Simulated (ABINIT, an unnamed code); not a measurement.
# Ta (Im-3m): electron-phonon coupling, part 6 of 6

Aim: phonons of metallic Ta (Im-3m) and how strongly they couple to the electrons.

ABINIT 10.8.3; DFT PBE, scalar-relativistic, plane waves, PseudoDojo norm-conserving pseudopotentials.

So far, electron-phonon coupling constant: step 10 (coupling on the Fermi surface) 0.790; step 11 (integration Gaussian, broadening 0.005 Ha) 0.891; step 12 (integration Gaussian, broadening 0.01 Ha) 0.905. Also logarithmic mean frequency weighted by the coupling (K): step 10 150; step 11 152; step 12 151.

### 15. The same in the unnamed code

A second program on the same cell, potentials, cutoff and meshes tests the implementation of the phonon response, not its convergence. Its couplings are summed in its own way.

This step: DFT PBE, scalar-relativistic, plane waves, PseudoDojo norm-conserving pseudopotentials (unnamed code).

input.yaml reads:

```yaml
crystal:
  lattice:
    - [-1.6598154515, 1.6598154515, 1.6598154515]
    - [1.6598154515, -1.6598154515, 1.6598154515]
    - [1.6598154515, 1.6598154515, -1.6598154515]
  atoms:
    - { symbol: Ta, position: [0.0, 0.0, 0.0] }
kpoints:
  mp_grid: { grid: [12, 12, 12] }
hamiltonian:
  xc: pbe
  pseudopotentials: { kind: nc, accuracy: standard }
scf:
  occupations: { method: gaussian, width: 0.27211 }
output:
  eigenvalues: true
basis:
  ecutwfc: 680.285
phonons:
  method: dfpt
  qmesh: [4, 4, 4]
  temperatures: { t_max: 1000, t_step: 50 }
  qpath:
    path:
      - [[0.0, 0.0, 0.0], [0.5, -0.5, 0.5], [0.0, 0.0, 0.5], [0.0, 0.0, 0.0], [0.25, 0.25, 0.25], [0.5, -0.5, 0.5]]
      - [[0.25, 0.25, 0.25], [0.0, 0.0, 0.5]]
    npoints: 10
  electrical_resistivity: { temperatures: [77, 300], mesh: [24, 24, 24] }
```

Run with:

```bash
> dft run input.yaml --threads 4 --pin off --max-ram 16384MiB --backend cpu --events-out ev --progress --plain --runs-dir out
```

Numbers of over 12 decimals in the logs are rounded to 6 here.

The log of the run:

```text
Warning: basis.ecutwfc = 680.285 eV is below the records' recommended 789.130201 eV, and the density's cutoff is lower with it unless basis.ecutrho_ratio is high enough to keep the records' density cutoff: compare with a run at a higher cutoff
Engine: dft, aarch64-unknown-linux-gnu
Pseudopotentials: kind: nc
Pseudopotential: Ta, nc, valence charge 13, recommended cutoff 789.130201 eV (normal), Ta.nc.paw (PseudoDojo's, or run here from an input of PseudoDojo's; its table is named by hamiltonian.pseudopotentials.accuracy)
Functional definition: PBE
  parameter kappa = 0.804
  parameter beta = 0.066725
  exchange = pbe_x(kappa = kappa, mu = beta*pi^2/3)
  correlation = pbe_c(beta = beta)
Crystal: 1 atoms, lattice volume = 18.291 Å³
Basis set: ecut = 680.285 eV, 683 PW (Γ), exchange–correlation on 50×50×50 points (8 copies of the dense FFT grid, shifted against one another)
Bands: 11, of which v1, the nominal top of the filled ones, is band 7 counted from 1 (6 counted from 0)
Symmetry: 48 space group operations
k-points: 72 of 1728
Non-local potential: Ta, projectors of the file, l = 0: 2, l = 1: 2, l = 2: 2, l = 3: 2
Initial density: superposition of atomic densities (chi_scale 0.1, normalization cell)
Initial wavefunctions: pseudopotential atomic-orbital guess
Functional: x = pbe(κ = 0.804, μ = 0.219515), c = pbe(β = 0.066725)
SCF iter   1: F=—  HF=-1771.695273 eV  |F-HF|=—  |Δ(HF+E_count)|=         —  Δρ=4.16e-2  dr2=3.38e-1  ethr=3.10e-3  ⟨swp⟩=5.9  Hψ=5244  notcnv=0
preconditioner: auto → none  [metal: Δε(μ)=0.108 eV  Ē_g=8.406 eV  σ=0.272 eV  W_gap=0.21  n_scr=0 (ndim 8)  ℏωp=19.4 eV  f_vac=0.000  D(μ)=1.52/eV (n_scr^D=18)]
SCF iter   2: F=—  HF=-1771.578840 eV  |F-HF|=—  |Δ(HF+E_count)|=   1.16e-1  Δρ=1.50e-2  dr2=2.28e-2  ethr=2.60e-3  ⟨swp⟩=2.7  Hψ=1876  notcnv=0  defer=8
SCF iter   3: F=—  HF=-1771.576638 eV  |F-HF|=—  |Δ(HF+E_count)|=   2.20e-3  Δρ=4.31e-3  dr2=1.17e-3  ethr=1.75e-4  ⟨swp⟩=2.7  Hψ=1156  notcnv=0  defer=8
SCF iter   4: F=—  HF=-1771.576947 eV  |F-HF|=—  |Δ(HF+E_count)|=   3.08e-4  Δρ=3.37e-4  dr2=8.04e-6  ethr=9.02e-6  ⟨swp⟩=1.3  Hψ=861  notcnv=0  defer=8
SCF iter   5: F=—  HF=-1771.576952 eV  |F-HF|=—  |Δ(HF+E_count)|=   5.34e-6  Δρ=5.06e-5  dr2=6.13e-8  ethr=6.19e-8  ⟨swp⟩=2.3  Hψ=1306  notcnv=0  defer=8
SCF iter   6: F=—  HF=-1771.576953 eV  |F-HF|=—  |Δ(HF+E_count)|=   6.21e-7  Δρ=3.20e-5  dr2=2.78e-8  ethr=4.72e-10  ⟨swp⟩=2.4  Hψ=1324  notcnv=0  defer=8
SCF iter   7: F=—  HF=-1771.576953 eV  |F-HF|=—  |Δ(HF+E_count)|=   9.15e-9  Δρ=1.14e-5  dr2=3.60e-9  ethr=2.14e-10  ⟨swp⟩=1.9  Hψ=994  notcnv=0  defer=8
SCF iter   8: F=—  HF=-1771.576953 eV  |F-HF|=—  |Δ(HF+E_count)|=   1.58e-9  Δρ=2.12e-6  dr2=1.45e-10  ethr=2.77e-11  ⟨swp⟩=2.1  Hψ=1018  notcnv=0  defer=8
SCF iter   9: F=-1771.576953 eV  HF=-1771.576953 eV  |F-HF|=0.00e0  |Δ(HF+E_count)|=  4.59e-11  Δρ=1.92e-7  dr2=1.36e-12  ethr=1.00e-12  ⟨swp⟩=7.9  Hψ=4352  notcnv=0
SCF 1 converged in 9 iterations: F = -1771.576953 eV  dr2 = 1.36e-12
NSCF: frozen V_eff on 72 k-points
WARN: eigensolver did not converge in 10 slots of this pass, the one above among them; of largest residual over every band (k=24): 1 band(s) unlocked (lowest unlocked band 10, counted from 0; max residual 5.93e-3 eV among the unlocked bands, 5.93e-3 eV over every band); of lowest unlocked band (k=1): band 10
NSCF: frozen V_eff on 163 k-points
DFPT response loops at q = (0, 0, 0) (fractional): preconditioner auto → Kerker (q_TF=auto, 2.577 Å⁻¹) (partly filled bands, converged f_vac=0.000); β = 1.00, the filter's whole step (`scf.mixing.beta` (0.50) is not read by the response loops under this deck's `scf.mixing.preconditioner`; to damp them name `kerker` or `kerker_dos`, under which they read `scf.mixing.beta`, and type it under 1.00, their step now; both keys bind the ground state too); Broyden in place of MSR1
NSCF: frozen V_eff on 1872 k-points
DFPT response loops at q = (0, 0, 0.25) (fractional): mixed as the last ones told, above
NSCF: frozen V_eff on 952 k-points
DFPT response loops at q = (0, 0, -0.5) (fractional): mixed as the last ones told, above
NSCF: frozen V_eff on 3456 k-points
DFPT response loops at q = (0, 0.25, 0.25) (fractional): mixed as the last ones told, above
NSCF: frozen V_eff on 524 k-points
DFPT response loops at q = (0.25, 0.25, 0.25) (fractional): mixed as the last ones told, above
NSCF: frozen V_eff on 1020 k-points
DFPT response loops at q = (0.25, 0.25, -0.25) (fractional): mixed as the last ones told, above
NSCF: frozen V_eff on 1872 k-points
DFPT response loops at q = (0.25, -0.5, -0.5) (fractional): mixed as the last ones told, above
NSCF: frozen V_eff on 326 k-points
DFPT response loops at q = (-0.5, -0.5, -0.5) (fractional): mixed as the last ones told, above
SCF iter   1: F=—  HF=-1771.695273 eV  |F-HF|=—  |Δ(HF+E_count)|=         —  Δρ=4.16e-2  dr2=3.38e-1  ethr=3.10e-3  ⟨swp⟩=5.9  Hψ=5244  notcnv=0
SCF iter   2: F=—  HF=-1771.578840 eV  |F-HF|=—  |Δ(HF+E_count)|=   1.16e-1  Δρ=1.50e-2  dr2=2.28e-2  ethr=2.60e-3  ⟨swp⟩=2.7  Hψ=1876  notcnv=0  defer=8
SCF iter   3: F=—  HF=-1771.576638 eV  |F-HF|=—  |Δ(HF+E_count)|=   2.20e-3  Δρ=4.31e-3  dr2=1.17e-3  ethr=1.75e-4  ⟨swp⟩=2.7  Hψ=1156  notcnv=0  defer=8
SCF iter   4: F=—  HF=-1771.576947 eV  |F-HF|=—  |Δ(HF+E_count)|=   3.08e-4  Δρ=3.37e-4  dr2=8.04e-6  ethr=9.02e-6  ⟨swp⟩=1.3  Hψ=861  notcnv=0  defer=8
SCF iter   5: F=—  HF=-1771.576952 eV  |F-HF|=—  |Δ(HF+E_count)|=   5.34e-6  Δρ=5.06e-5  dr2=6.13e-8  ethr=6.19e-8  ⟨swp⟩=2.3  Hψ=1306  notcnv=0  defer=8
SCF iter   6: F=—  HF=-1771.576953 eV  |F-HF|=—  |Δ(HF+E_count)|=   6.21e-7  Δρ=3.20e-5  dr2=2.78e-8  ethr=4.72e-10  ⟨swp⟩=2.4  Hψ=1324  notcnv=0  defer=8
SCF iter   7: F=—  HF=-1771.576953 eV  |F-HF|=—  |Δ(HF+E_count)|=   9.15e-9  Δρ=1.14e-5  dr2=3.60e-9  ethr=2.14e-10  ⟨swp⟩=1.9  Hψ=994  notcnv=0  defer=8
SCF iter   8: F=—  HF=-1771.576953 eV  |F-HF|=—  |Δ(HF+E_count)|=   1.58e-9  Δρ=2.12e-6  dr2=1.45e-10  ethr=2.77e-11  ⟨swp⟩=2.1  Hψ=1018  notcnv=0  defer=8
SCF iter   9: F=-1771.576953 eV  HF=-1771.576953 eV  |F-HF|=2.27e-13  |Δ(HF+E_count)|=  4.87e-11  Δρ=1.95e-7  dr2=1.37e-12  ethr=1.00e-12  ⟨swp⟩=3.3  Hψ=2060  notcnv=0
SCF 2 converged in 9 iterations: F = -1771.576953 eV  dr2 = 1.37e-12
NSCF: frozen V_eff on 72 k-points
NSCF: frozen V_eff on 145 k-points
[...]
SCF converged after 9 iterations
Free energy (F): -1771.576953 eV
Harris-Foulkes:  -1771.576953 eV  (|F-HF|=0.00e0)
Internal energy: -1771.520809 eV  (E = F + TS)
E sigma→0 (E₀):  -1771.548881 eV
Entropy (-TS):   -0.056144 eV (-56.144 meV/atom)
Fermi energy:    18.142693 eV
--- Per-component energies (eV) ---
  E_band       = -110.332302
  E_kinetic    = 466.281097
  E_local      = -829.440257  (includes V_loc(G=0)·N_el)
  E_nonlocal   = 126.444287
  E_hartree    = 201.838446
  E_xc         = -402.727940
  E_vxc        = -277.294339  (∫ρ·V_xc dr)
  E_ewald      = -1333.916441
  E_smearing   = -0.056144  (= −TS)
  E_closure    = -0.000000  (closes the sum)
  Σ components = -1771.576953   (vs F -1771.576953, Δ=0.00e0)
--- Band table (eV; the first three rows and the last of 72) ---
  k-point 0: bands = [... 3 lower, -14.9772, 10.2810, 18.8719, 18.8719, 18.8719, 22.0934, 22.0934, 32.6669]
  k-point 1: bands = [... 3 lower, -14.9780, 10.5823, 18.6777, 18.8079, 19.1688, 21.7964, 22.0948, 32.9300]
  k-point 2: bands = [... 3 lower, -14.9793, 11.4158, 18.1923, 18.5033, 20.0387, 21.4256, 22.1333, 33.3786]
  k-point 71: bands = [... 3 lower, -15.7583, 14.4271, 14.4271, 24.8545, 24.8545, 24.8545, 26.5824, 26.5824]
--- Phonons (Γ-DFPT): 1 representative perturbation + reference (Σ response iterations 4) ---
  ASR residual: 1.685e-4 → 0.000e0 eV/Å²; symmetrization residual: 8.132e-20 eV/Å²
  ASR residual per site (eV/Å²): 1.68e-4
  Γ frequencies (cm⁻¹): 0.00 0.00 0.00
--- Phonons (arbitrary-q DFPT): 8 irreducible q on the 4×4×4 mesh ---
  q = [0.0000, 0.0000, 0.0000] (star 1, of the zone-centre solve; hermiticity 4.50e-25, symmetrization 8.04e-16): -0.00 -0.00 -0.00
  q = [0.0000, 0.0000, 0.2500] (star 12, 2 solved perturbations in 1446 linear systems a pass and spin channel, the states on 936 of 1728 k-point pairs; hermiticity 1.43e-13, symmetrization 1.43e-13, the responses' own estimated error 8.3e-8 eV/Å²): 58.58 75.42 111.43
  q = [0.0000, 0.0000, -0.5000] (star 6, 2 solved perturbations in 756 linear systems a pass and spin channel, the states on 476 of 1728 k-point pairs; hermiticity 1.17e-14, symmetrization 3.49e-14, the responses' own estimated error 9.5e-8 eV/Å²): 87.34 136.50 140.87
  q = [0.0000, 0.2500, 0.2500] (star 24, 2 solved perturbations in 2664 linear systems a pass and spin channel, the states on 1728 of 1728 k-point pairs; hermiticity 2.60e-10, symmetrization 6.06e-14, the responses' own estimated error 8.0e-8 eV/Å²): 90.18 101.89 145.12
  q = [0.2500, 0.2500, 0.2500] (star 2, 1 solved perturbation on 262 of 1728 k-point pairs; hermiticity 6.39e-14, symmetrization 2.83e-13, the responses' own estimated error 8.6e-8 eV/Å²): 118.94 118.94 118.94
  q = [0.2500, 0.2500, -0.2500] (star 6, 2 solved perturbations in 804 linear systems a pass and spin channel, the states on 510 of 1728 k-point pairs; hermiticity 3.87e-14, symmetrization 4.51e-14, the responses' own estimated error 7.8e-8 eV/Å²): 104.35 104.35 139.50
  q = [0.2500, -0.5000, -0.5000] (star 12, 2 solved perturbations in 1446 linear systems a pass and spin channel, the states on 936 of 1728 k-point pairs; hermiticity 2.08e-14, symmetrization 1.12e-14, the responses' own estimated error 8.5e-8 eV/Å²): 113.31 139.99 152.28
  q = [-0.5000, -0.5000, -0.5000] (star 1, 1 solved perturbation on 163 of 1728 k-point pairs; hermiticity 7.74e-15, symmetrization 3.18e-13, the responses' own estimated error 8.4e-8 eV/Å²): 163.37 163.37 163.37
  sum rule: each row above includes the acoustic sum rule's correction from the zone centre's row sums; it moved no ω² by more than (0.50 cm⁻¹)²
  mesh force constants: q→R imaginary residual 0.00e0; ASR residual 1.685e-4 → 0.000e0 eV/Å²; symmetrization residual 1.243e-14 eV/Å²
  interpolated dispersion: 62 rows × 3 modes
  density of states and harmonic sums: on the 28×28×28 q-mesh, interpolated from the force constants of a 4×4×4 supercell (no non-analytic term)
  largest difference from the sums on the solved wave vectors: F 1.60e-2 eV, S 2.01e-5 and C_V 4.31e-6 eV/K
  zero-point energy: 0.020721 eV/cell   skipped modes (ω ≤ 0): 3   left out of the sums: 4.56e-5 of the cell's modes: C_V's classical limit lies that fraction below 3 k_B per atom; for a crystal, a wire or a layer, F and S can be off by more, and a phonons.interpolated_qmesh denser along its periods is the remedy for the sampling
--- Electrical resistivity: potentials and phonons of a 4×4×4 supercell ---
  scattering by harmonic phonons alone, with no dipole-dipole term; scattering by other electrons, impurities, surfaces and spin disorder is left out, and so is spin–orbit coupling
  the resistivity is that of a variational response, whose dependence on the energy is improved iteratively
  at the Fermi level of each mesh (of a tensor a third of its trace):
           mesh   spin    states/(eV spin)  plasma energy (eV)         λ      λ_tr    ħω_log (meV)
       24×24×24                     0.6572              8.6770    0.9132    0.8760          12.385
       12×12×12                     0.6974              8.8701    0.9611    0.9303          12.454
          6×6×6                     0.7365              8.9833    0.9844    1.0180          12.520
  resistivity on the deck's mesh, µΩ·cm:
     T (K)       trace/3  mesh converged            xx            yy            zz    lowest order   relaxation time
     77.00      2.3800e0             yes      2.3800e0      2.3800e0      2.3800e0        2.5818e0          2.5117e0
    300.00      1.3318e1             yes      1.3318e1      1.3318e1      1.3318e1        1.3817e1          1.4059e1
  mean free path at 77 K (of a tensor a third of its trace): 21.0 nm by what each carries, 18.2 by the Fermi surface alone
  Hall coefficient in a weak field at 77 K (a third of the trace): 9.814e-11 m³/C (as a tensor it moves by 2.7 % between the two finest meshes); by each state's relaxation time: 9.714e-11 m³/C; by a constant relaxation time: 7.790e-11 m³/C
  mean free path at 300 K (of a tensor a third of its trace): 3.63 nm by what each carries, 3.24 by the Fermi surface alone
  Hall coefficient in a weak field at 300 K (a third of the trace): 9.962e-11 m³/C (as a tensor it moves by 2.8 % between the two finest meshes); by each state's relaxation time: 9.663e-11 m³/C; by a constant relaxation time: 7.777e-11 m³/C
  the resistivity times a path that all electrons share, by the Fermi surface of the deck's mesh alone (a third of the trace): 4.320e-16 Ω·m²
  not converged in the mesh (λ; λ_tr): between neighbouring meshes, the two finest first, λ moves by 5.25 % and 2.43 %, λ_tr by 6.21 % and 9.42 % and the resistivity by up to 1.74 % and 6.65 %; an estimate, no bound, puts it up to 9.6e-7 % above the Boltzmann equation's exact value after up to 3 iterations (at most 30 are made, fewer where the estimate is under 1.0e-6 % of each spin channel's own resistivity)
  vibrations of 64 cells: unjudged by the run; compare a larger repeat
  the changes of the potential over all sites missed a rigid shift's by 0.00 % (the site terms' by 0.00 %)
  at the force constants' own smearing the fine mesh and the k-points of their solves give squared frequencies that differ by 4.4 % of the larger at the most, at (0.25, 0.25, 0.25)
```

It took 2.2 min on 4 threads of Arm Neoverse V1, shared host; peak memory 2.7 GiB.

Read from the output:

- sum-rule residual before enforcement: 1.68e-4 eV/Å²
- mean frequency: 111.4 cm⁻¹
- Debye temperature (second moment): 215 K
- logarithmic mean frequency: 105.9 cm⁻¹
- electron-phonon coupling constant: 0.9132
- logarithmic mean frequency weighted by the coupling: 143.7 K
- lowest mode on the q mesh (acoustic ones at the zone centre apart): 58.58 cm⁻¹
- vibrational entropy at 300 K: 42.16 J/(mol atoms K)

The alpha^2 F has structure finer than the step of the table below, so its rows give means over 2 meV, whole bins alone (the curve runs from 0.039 to 20.2 meV). Peaks (meV: height): 11.5: 0.952, 17.2: 1.37, 17.6: 1.99.

Table of alpha^2 F by phonon energy; means over each step:

```
phonon energy (meV)  alpha^2 F
                  2    0.00423
                  4     0.0231
                  6     0.0680
                  8      0.130
                 10      0.254
                 12      0.594
                 14      0.433
                 16      0.527
                 18      0.895
```

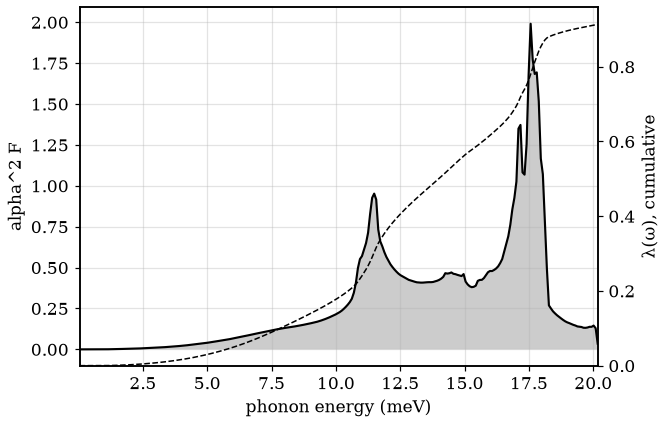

Alpha^2 F, plotted against phonon energy. The dashed line is the running λ.

### 16. Side by side: ABINIT PseudoDojo and the unnamed code, PseudoDojo

Numbers from this step:

* root-mean-square difference: 0.02 cm⁻¹
* largest difference: 0.04 cm⁻¹
* root-mean-square difference on the path: 0 cm⁻¹
* largest difference on the path: 0.1 cm⁻¹

The two runs side by side. Further quantities:

```
 quantity  ABINIT PseudoDojo  unnamed, PseudoDojo
        λ             0.7899               0.913
ω_log (K)              149.8               143.7
```

The interpolated bands of the two lie on top of each other.

At the solved wavevectors the largest difference (acoustic modes at Γ apart) is 0.02 % of the highest mode; λ differs by 13 %.

### 17. What came out

| Item | Value |
| --- | --- |
| space group after relaxation | Im-3m |
| volume per atom | 18.3 Å³ |
| q mesh | 4×4×4 |
| lowest mode on the q mesh (acoustic ones at the zone centre apart) | 58.6 cm⁻¹ |
| zero-point energy per atom | 20.7 meV |
| heat capacity at 300 K | 24.3 J/(mol atoms K) |
| vibrational entropy at 300 K | 42.1 J/(mol atoms K) |
| electron-phonon coupling constant | 0.790 |
| logarithmic mean frequency weighted by the coupling | 149.8 K |
| density of states at the Fermi level | 1.36 states/eV/cell |
| imaginary modes on the q mesh | none |
| largest difference from the unnamed code, PseudoDojo | 0.04 cm⁻¹ |

What this shows: The electron-phonon coupling of Ta (Im-3m) is intermediate, λ = 0.79 with ω_log = 150 K, which gives an estimated Tc of 5.5 K at μ* = 0.13; the meshes were not tested. Ta (Im-3m) is dynamically stable on the 4×4×4 mesh; its spectrum reaches 163 cm⁻¹. The base run prints -0.57 GPa, mostly the error of a finite basis; the relaxation, with a smoothed and higher cutoff, had brought the cell to rest. λ is 0.79 by tetrahedra on the dense mesh and 0.91 by the unnamed code's sums without a broadening; neither is converged in the meshes. ABINIT PseudoDojo and the unnamed code, PseudoDojo agree to 0.04 cm⁻¹ (0.02 % of the highest mode compared) on all solved modes but the acoustic ones at Γ. These are harmonic frequencies at zero temperature: anharmonic shifts and linewidths and thermal expansion are left out. Spin-orbit coupling is left out, which can matter for the heavy elements here. In a metal the frequencies hang on the k mesh and the smearing, most of all near Kohn anomalies. The unnamed code warns that the cutoff lies 14 % under the one recommended for these files; agreement at one cutoff is not convergence.

[Host names and launcher messages were left out of these logs when they were recorded.]

[Logs are printed without paths, hosts, clocks, repeated set-up lines and the standing remarks that a program may print on its own settings, such as how far it seeks lower states.]

[Hosts, paths, dates, database ids (printed as entryN), source tags and the programs' standing remarks are cut or masked in the printed files.]
